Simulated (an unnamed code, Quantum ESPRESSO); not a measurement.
# RbH (Fm-3m): Raman and infrared activity, part 3 of 3

Aim: Raman and infrared lines of RbH (Fm-3m).

Quantum ESPRESSO 8.0 development, patched; DFT LDA, scalar-relativistic, plane waves, PseudoDojo norm-conserving pseudopotentials.

So far. Step 5 (Linear response at Γ): The acoustic modes at Γ come out as far as 0.4 cm⁻¹ from zero, where they should vanish, a small numerical error; the Born charges miss their sum rule by 9.0e-5 e, which is good. Step 6 (Zone-centre analysis): The rule moves no optical mode by more than 0.1 cm⁻¹. The relaxed cell has a = 5.787 Å (conventional setting).

The database entry behind the starting cell differs from later determinations by our own check (0.1 to 0.3 % short, probably kX units), so it need not match the best structure at ambient conditions.

## 8. Sum rules set otherwise: a sum rule for molecules or wires on a crystal

This rule also removes rotations, which suits wires and not a crystal; it is tried to see the harm.

The input, dynmat.in:

```
&INPUT
  fildyn = 'g.dyn'
  asr    = 'one-dim'
  fileig = 'dynmat.eig'
  lperm  = .true.
/
```

Launch:

```bash
$ dynmat.x -in dynmat.in > dynmat.out
```

The log of the run:

```text
[banner, memory and clock lines left out]
Program DYNMAT v.8.0dev

     Reading Dynamical Matrix from file g.dyn
     ...Force constants read
     ...epsilon and Z* read
     ...Raman cross sections read
asr rotation axis in 1D system=    3
     For the rotational sum rules    1 atoms are taken in another cell, next to their neighbours
     Acoustic Sum Rule: || Z*(ASR) - Z*(orig)|| =    1.096863E-04
     Acoustic Sum Rule: ||dyn(ASR) - dyn(orig)||=    3.508726E-02
     Message from routine dynmat:
     WARNING: the charges keep any dipole. Ignore the strengths of the modes set to zero; with q typed a rigid rotation may get a frequency
     A direction for q was not specified:TO-LO splitting will be absent

     Polarizability (A^3 units)
     multiply by 0.583646 for Clausius-Mossotti correction (not under assume_isolated = 'mt')
         8.249243   -0.000000   -0.000000
        -0.000000    8.249243    0.000000
        -0.000000    0.000000    8.249243

     IR activities are in (D/A)^2/amu units

# mode   [cm-1]    [THz]      IR
    1     -0.00   -0.0000    0.0001
    2     -0.00   -0.0000    0.2273
    3      0.00    0.0000    0.0001
    4      0.00    0.0000   24.4086
    5    482.35   14.4606   24.6362
    6    482.35   14.4606   24.6362

Electronic dielectric permittivity tensor (relative, adimensional)
         3.140105   -0.000000   -0.000000
        -0.000000    3.140105    0.000000
        -0.000000    0.000000    3.140105

 ... with zone-center polar mode contributions
         3.140105    0.000000    0.000000
         0.000000    7.802499    0.000000
         0.000000    0.000000    7.802499
```

The program raised no error, yet the settings are not those of a careful run.

The fault: a sum rule for molecules or wires on a crystal; 1 optical mode is projected out to zero frequency, as if it were a rotation, and the static dielectric tensor is spoilt.

For a crystal the rule has to be 'simple' or 'crystal'.

Zone-centre frequencies as printed; negative means imaginary. Modes:

| mode | frequency (cm⁻¹) |
| --- | --- |
| 1 | 0 |
| 2 | 0 |
| 3 | 0 |
| 4 | 0 |
| 5 | 482.4 |
| 6 | 482.4 |

## 9. Modes along a direction of q (1 0 0)

A longitudinal polar mode sets up a macroscopic field that stiffens it; the term hangs on the direction from which q goes to zero.

The input, dynmat.in:

```
&INPUT
  fildyn = 'g.dyn'
  asr    = 'simple'
  fileig = 'dynmat.eig'
  q(1)   = 1.0
  q(2)   = 0.0
  q(3)   = 0.0
/
```

Launch:

```bash
$ dynmat.x -in dynmat.in > dynmat.out
```

The log of the run:

```text
[banner, memory and clock lines left out]
Program DYNMAT v.8.0dev

     Reading Dynamical Matrix from file g.dyn
     ...Force constants read
     ...epsilon and Z* read
     ...Raman cross sections read

     Polarizability (A^3 units)
     multiply by 0.583646 for Clausius-Mossotti correction (not under assume_isolated = 'mt')
         8.249243   -0.000000   -0.000000
        -0.000000    8.249243    0.000000
        -0.000000    0.000000    8.249243

     IR activities are in (D/A)^2/amu units

# mode   [cm-1]    [THz]      IR
    1     -0.00   -0.0000    0.0000
    2      0.00    0.0000    0.0000
    3      0.00    0.0000    0.0000
    4    482.36   14.4607   24.6362
    5    482.36   14.4607   24.6362
    6    760.35   22.7946   24.6362
```

Read from the output:

* highest mode moved by the LO-TO term: 760.4 cm⁻¹

Zone-centre frequencies as printed; negative means imaginary. Modes:

| mode | frequency (cm⁻¹) |
| --- | --- |
| 1 | 0 |
| 2 | 0 |
| 3 | 0 |
| 4 | 482.4 |
| 5 | 482.4 |
| 6 | 760.4 |

The field moves one mode, from 482 to 760 cm⁻¹; the others stay.

## 10. Cross-check with the unnamed code

A second program on the same cell, potentials, cutoff and meshes tests the implementation of the phonon response, not its convergence. Its field response is summed in its own way. Its k mesh is centred on Γ.

This step: DFT LDA, scalar-relativistic, plane waves, PseudoDojo norm-conserving pseudopotentials (unnamed code).

The input, input.yaml:

```yaml
crystal:
  lattice:
    - [-2.89325213, 0.0, 2.89325213]
    - [0.0, 2.89325213, 2.89325213]
    - [-2.89325213, 2.89325213, 0.0]
  atoms:
    - { symbol: Rb, position: [0.0, 0.0, 0.0] }
    - { symbol: H, position: [0.5, 0.5, 0.5] }
kpoints:
  mp_grid: { grid: [8, 8, 8] }
hamiltonian:
  xc: lda
  pseudopotentials: { kind: nc, accuracy: standard }
scf:
  occupations: { method: fixed }
output:
  eigenvalues: true
basis:
  ecutwfc: 1006.821
phonons:
  method: dfpt
  dielectric: true
  rigid_motions: translations
  raman: true
```

Launch:

```bash
$ dft run input.yaml --threads 2 --pin off --max-ram 4096MiB --backend cpu --events-out ev --progress --plain --runs-dir out
```

The log of the run:

```text
Warning: basis.ecutwfc = 1006.821 eV is below the records' recommended 1006.821291 eV, and the density's cutoff is lower with it unless basis.ecutrho_ratio is high enough to keep the records' density cutoff: compare with a run at a higher cutoff
Engine: dft, x86_64-unknown-linux-gnu
Pseudopotentials: kind: nc
Pseudopotential: Rb, nc, valence charge 9, recommended cutoff 571.439111 eV (normal), Rb.nc.paw (PseudoDojo's, or run here from an input of PseudoDojo's; its table is named by hamiltonian.pseudopotentials.accuracy)
Pseudopotential: H, nc, valence charge 1, recommended cutoff 1006.821291 eV (normal), H.nc.paw (PseudoDojo's, or run here from an input of PseudoDojo's; its table is named by hamiltonian.pseudopotentials.accuracy)
Functional definition: SPW92
  exchange = slater_x
  correlation = pw_c
Crystal: 2 atoms, lattice volume = 48.438 Å³
Basis set: ecut = 1006.821 eV, 3527 PW (Γ), exchange–correlation on 90×90×90 points (8 copies of the dense FFT grid, shifted against one another)
Bands: 9, of which v1, the nominal top of the filled ones, is band 5 counted from 1 (4 counted from 0)
Symmetry: 48 space group operations
k-points: 59 of 512 (irreducible under 8 space group operations, time reversal used)
Non-local potential: Rb, projectors of the file, l = 0: 2, l = 1: 2, l = 2: 2
Non-local potential: H, projectors of the file, l = 0: 2, l = 1: 1
Initial density: superposition of atomic densities (chi_scale 0.1, normalization cell, long waves kept (reshape's long-wave potential 0.00 eV rms))
Initial wavefunctions: pseudopotential atomic-orbital guess
Functional: x = slater, c = lda
SCF iter   1: F=—  HF=-754.167177 eV  |F-HF|=—  |Δ(HF+E_count)|=         —  Δρ=4.24e-2  dr2=1.34e0  ethr=3.10e-3  ⟨swp⟩=5.2  Hψ=3551  notcnv=0  defer=81
preconditioner: auto → none  [insulator: Δε(μ)=3.713 eV  Ē_g=13.813 eV  n_scr=8 (ndim 8)  ℏωp=15.1 eV  f_vac=0.000  ε∞_Penn≈2.2]
SCF iter   2: F=—  HF=-753.679722 eV  |F-HF|=—  |Δ(HF+E_count)|=   4.87e-1  Δρ=6.71e-3  dr2=3.99e-2  ethr=3.10e-3  ⟨swp⟩=2.7  Hψ=1265  notcnv=0  defer=106
SCF iter   3: F=—  HF=-753.675387 eV  |F-HF|=—  |Δ(HF+E_count)|=   4.33e-3  Δρ=2.90e-3  dr2=3.04e-3  ethr=3.99e-4  ⟨swp⟩=1.5  Hψ=1028  notcnv=0  defer=109
SCF iter   4: F=—  HF=-753.676509 eV  |F-HF|=—  |Δ(HF+E_count)|=   1.12e-3  Δρ=3.63e-4  dr2=7.34e-5  ethr=3.04e-5  ⟨swp⟩=2.0  Hψ=654  notcnv=0  defer=113
SCF iter   5: F=—  HF=-753.676528 eV  |F-HF|=—  |Δ(HF+E_count)|=   1.88e-5  Δρ=3.17e-5  dr2=1.87e-7  ethr=7.34e-7  ⟨swp⟩=3.0  Hψ=826  notcnv=0  defer=105
SCF iter   6: F=—  HF=-753.676542 eV  |F-HF|=—  |Δ(HF+E_count)|=   1.41e-5  Δρ=6.86e-6  dr2=9.99e-9  ethr=1.87e-9  ⟨swp⟩=2.7  Hψ=716  notcnv=0  defer=62
SCF iter   7: F=—  HF=-753.676542 eV  |F-HF|=—  |Δ(HF+E_count)|=  5.36e-10  Δρ=9.66e-7  dr2=1.72e-10  ethr=9.99e-11  ⟨swp⟩=1.9  Hψ=586  notcnv=0  defer=62
SCF iter   8: F=-753.676542 eV  HF=-753.676542 eV  |F-HF|=4.55e-13  |Δ(HF+E_count)|=  2.02e-11  Δρ=3.97e-8  dr2=2.98e-13  ethr=1.00e-12  ⟨swp⟩=10.7  Hψ=3913  notcnv=0
SCF 1 converged in 8 iterations: F = -753.676542 eV  dr2 = 2.98e-13
DFPT response loops at Γ: preconditioner auto → none (the input reference at scf.mixing.eps_inf says where Resta's filter doesn't serve); β = 0.50; Broyden in place of MSR1
── the response to a field inside a basis, on 10×10×10 k-points: an SCF that follows is theirs, and a resumed run solves both again ──
Bands: 6, of which v1, the nominal top of the filled ones, is band 5 counted from 1 (4 counted from 0)
k-points: 110
Initial density: handed on by an earlier stage of this run
Initial wavefunctions: pseudopotential atomic-orbital guess (no wavefunctions were taken with the density)
Eigensolver: Dense (110 Hₖ)
SCF iter   1: F=—  HF=-753.676010 eV  |F-HF|=—  |Δ(HF+E_count)|=         —  Δρ=5.99e-5  dr2=1.94e-7  ethr=1.00e-1
preconditioner: auto → none  [insulator: Δε(μ)=2.487 eV  Ē_g=11.841 eV  n_scr=8 (ndim 8)  ℏωp=15.1 eV  f_vac=0.007  ε∞_Penn≈2.6]
SCF iter   2: F=—  HF=-753.676010 eV  |F-HF|=—  |Δ(HF+E_count)|=   3.23e-7  Δρ=2.99e-5  dr2=4.80e-8  ethr=1.94e-9
SCF iter   3: F=—  HF=-753.676010 eV  |F-HF|=—  |Δ(HF+E_count)|=   1.13e-7  Δρ=8.47e-7  dr2=3.06e-10  ethr=4.80e-10
SCF iter   4: F=-753.676010 eV  HF=-753.676010 eV  |F-HF|=1.71e-12  |Δ(HF+E_count)|=  9.40e-11  Δρ=1.11e-7  dr2=2.42e-12  ethr=3.06e-12
SCF 1 converged in 4 iterations: F = -753.676010 eV  dr2 = 2.42e-12
DFPT response loops at Γ: mixed as the last ones told, above
DFPT response loops at Γ: mixed as the last ones told, above
SCF converged after 8 iterations
Free energy (F): -753.676542 eV
Harris-Foulkes:  -753.676542 eV  (|F-HF|=4.55e-13)
Internal energy: -753.676542 eV  (E = F + TS)
E sigma→0 (E₀):  -753.676542 eV
Fermi energy:    2.954310 eV
--- Per-component energies (eV) ---
  E_band       = -85.585991
  E_kinetic    = 212.382847
  E_local      = -368.719002  (includes V_loc(G=0)·N_el)
  E_nonlocal   = -34.786391
  E_hartree    = 130.068328
  E_xc         = -200.431927
  E_vxc        = -154.600098  (∫ρ·V_xc dr)
  E_ewald      = -492.190397
  E_smearing   = -0.000000  (= −TS)
  E_closure    = -0.000000  (closes the sum)
  Σ components = -753.676542   (vs F -753.676542, Δ=0.00e0)
--- Band table (eV; the first three rows and the last of 59) ---
  k-point 0: bands = ["-23.1926", "-6.9901", "-6.9901", "-6.9901", "0.6383", "9.6038", "9.6038", "9.6038", "10.0698"]
  k-point 1: bands = ["-23.1829", "-7.1146", "-7.0023", "-7.0023", "0.9165", "8.8284", "9.7193", "9.7193", "9.8773"]
  k-point 2: bands = ["-23.1593", "-7.3940", "-7.0314", "-7.0314", "1.6255", "7.3170", "9.5818", "9.5818", "9.9900"]
  k-point 58: bands = ["-23.1046", "-7.6370", "-7.2312", "-7.2312", "1.8705", "6.9961", "8.4250", "12.1953", "12.1953"]
--- Phonons (Γ-DFPT): 2 representative perturbations + reference, on 59 of 512 k-points (Σ response iterations 6) ---
  k mesh reduced under 8 symmetry operations, with k and −k counted as one. Each operation leaves every solved perturbation unchanged. A smaller set is not considered because the run solves the response to a homogeneous field
  ASR residual: 2.906e-5 → 0.000e0 eV/Å²; symmetrization residual: 8.037e-8 eV/Å²
  ASR residual per site (eV/Å²): 6.65e-6 2.91e-5
  Γ frequencies (cm⁻¹): 0.00 0.00 0.00 482.35 482.35 482.35
  ε∞ (high-frequency dielectric tensor):
        3.138506    -0.000000     0.000000
       -0.000000     3.138506     0.000000
        0.000000     0.000000     3.138506
  ε⁰ (static dielectric tensor: ions relaxed, cell fixed):
        7.800457    -0.000000    -0.000000
       -0.000000     7.800457    -0.000000
       -0.000000    -0.000000     7.800457
  ε⁰ − ε∞ (ionic part):
        4.661952     0.000000    -0.000000
        0.000000     4.661952    -0.000000
       -0.000000    -0.000000     4.661952
  softest optical mode at Γ: 482.35 cm⁻¹; the repairs (sum rule, projections) moved no ω² at Γ by more than (2.82 cm⁻¹)²
  Born effective charges Z* (e; rows j = field, columns β = displacement):
    site 0:
         1.03137    0.00000   -0.00000
        -0.00000    1.03137   -0.00000
        -0.00000   -0.00000    1.03137
    site 1:
        -1.03137   -0.00000    0.00000
         0.00000   -1.03137    0.00000
         0.00000    0.00000   -1.03137
  Z* charge neutrality: 2.882e-4 e pre-enforcement
  solved inside a basis spanned on kpoints, on 10×10×10 k-points transformed towards the longest dipole: ε∞ is read to err by 6.5e-3, Z* by 9.5e-3 e (field_mesh: kpoints solves on kpoints); Z* is corrected for what the basis lacks
  Raman tensors (in the event stream and the table raman_tensors.tsv): an entry may err by 5.9e-4 Å², one of the second-order susceptibility by 8.6e-20 pm/V (basis, points and sum rule); their sum over the sites missed zero by 4.967e-21 Å² ahead of its enforcement
  optical modes at Γ without the LO–TO term, one row a degenerate level:
      ω (cm⁻¹)  modes    IR ((D/Å)²/amu)  static Raman (Å⁴/amu)  depolarisation
        482.35      3            73.9004                 0.0000               —
  optical modes at Γ + LO–TO along q̂ = [1.0000, 0.0000, 0.0000]:
      ω (cm⁻¹)  modes    IR ((D/Å)²/amu)  static Raman (Å⁴/amu)  depolarisation
        482.35      2            49.2669                 0.0000               —
        760.44      1            24.6335                 0.0000               —
  optical modes at Γ + LO–TO along q̂ = [0.0000, 1.0000, 0.0000]:
      ω (cm⁻¹)  modes    IR ((D/Å)²/amu)  static Raman (Å⁴/amu)  depolarisation
        482.35      2            49.2669                 0.0000               —
        760.44      1            24.6335                 0.0000               —
  optical modes at Γ + LO–TO along q̂ = [0.0000, 0.0000, 1.0000]:
      ω (cm⁻¹)  modes    IR ((D/Å)²/amu)  static Raman (Å⁴/amu)  depolarisation
        482.35      2            49.2669                 0.0000               —
        760.44      1            24.6335                 0.0000               —
```

It took 93 s on 2 threads; peak memory 0.81 GiB; 3.1 min of CPU time.

Read from the output:

```yaml
sum_rule_residual_before_enforcement: 2.91e-5 eV/Å²
miss_of_the_charge_sum_rule: 2.88e-4 e
estimated_error_of_the_dielectric_tensor: 0.006486
estimated_error_of_the_born_charges: 0.009534 e
highest_optical_zone_centre_mode_no_lo_to_term: 482.4 cm⁻¹
lowest_optical_zone_centre_mode: 482.4 cm⁻¹
mean_high_frequency_dielectric_constant: 3.139
largest_born_charge_in_size_third_of_the_trace: 1.031 e
mean_static_dielectric_constant: 7.801
```

Transverse modes. Lines of the infrared spectrum (strongest = 100):

```csv
position (cm⁻¹),label,"IR intensity ((D/Å)²/amu), degenerate modes summed, relative"
482,T1u,100
```

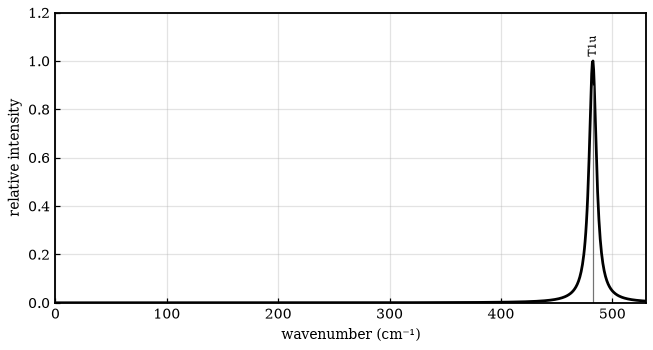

The infrared spectrum, broadened with Lorentzians of width 8 cm⁻¹; bars mark the lines.

## 11. Side by side: QE PseudoDojo and the unnamed code, PseudoDojo

Worked out from the results:

```
root-mean-square difference : 0.01 cm⁻¹
largest difference          : 0.01 cm⁻¹
```

Frequencies side by side, by row:

```csv
q (reciprocal lattice),mode,QE PseudoDojo (cm⁻¹),"unnamed code, PseudoDojo (cm⁻¹)"
0 0 0,1,0,0
0 0 0,2,0,0
0 0 0,3,0,0
0 0 0,4,482.4,482.4
0 0 0,5,482.4,482.4
0 0 0,6,482.4,482.4
```

The two runs side by side. Further quantities:

```csv
quantity,QE PseudoDojo,"unnamed code, PseudoDojo"
mean ε∞,3.14,3.139
"largest Born charge in size (e; the first before, the second after the charge sum rule)",1.032,1.031
summed IR intensity ((D/Å)²/amu),73.91,73.9
```

At the zone centre the largest difference (acoustic modes at Γ apart) is 0.002 % of the highest mode.

## 12. Outcome

| Quantity | Value |
| --- | --- |
| space group after relaxation | Fm-3m |
| volume per atom | 24.2 Å³ |
| gap on the k-mesh | 2.43 eV |
| highest optical zone-centre mode (no LO-TO term) | 482.4 cm⁻¹ |
| highest mode moved by the LO-TO term | 760.4 cm⁻¹ |
| mean high-frequency dielectric constant | 3.14 |
| largest Born charge in size (third of the trace) | 1.03 e |
| mean static dielectric constant | 7.80 |
| imaginary optical modes at the zone centre (no q mesh in this session) | none |
| largest difference from the unnamed code, PseudoDojo | 0.01 cm⁻¹ |

What this shows: No mode is Raman active in this structure; the strongest infrared line lies at 482 cm⁻¹. At the LDA level the optical modes of RbH (Fm-3m) at the zone centre (no LO-TO term) lie at 482 cm⁻¹. Along the directions run, the highest mode that the macroscopic field moves lies at 760 cm⁻¹. Lattice motion raises the mean dielectric constant from 3.140 to 7.802. The Lyddane-Sachs-Teller relation holds: (ωLO/ωTO)² is 2.48 and ε₀/ε∞ is 2.48. QE PseudoDojo and the unnamed code, PseudoDojo agree to 0.01 cm⁻¹ (0.002 % of the highest mode compared) on all solved modes but the acoustic ones at Γ, without the LO-TO term. These are harmonic frequencies at zero temperature: anharmonic shifts and linewidths and thermal expansion are left out. The build is a development version in which the Raman tensors of release 7.5 are mended; dynmat.x leaves out the electro-optic term of LO lines.

[Host names and launcher messages were left out of these logs when they were recorded.]

[Logs are printed without paths, hosts, clocks, repeated set-up lines and the standing remarks that a program may print on its own settings, such as how far it seeks lower states.]

[Hosts, paths, dates, database ids (printed as entryN), source tags and the programs' standing remarks are cut or masked in the printed files.]
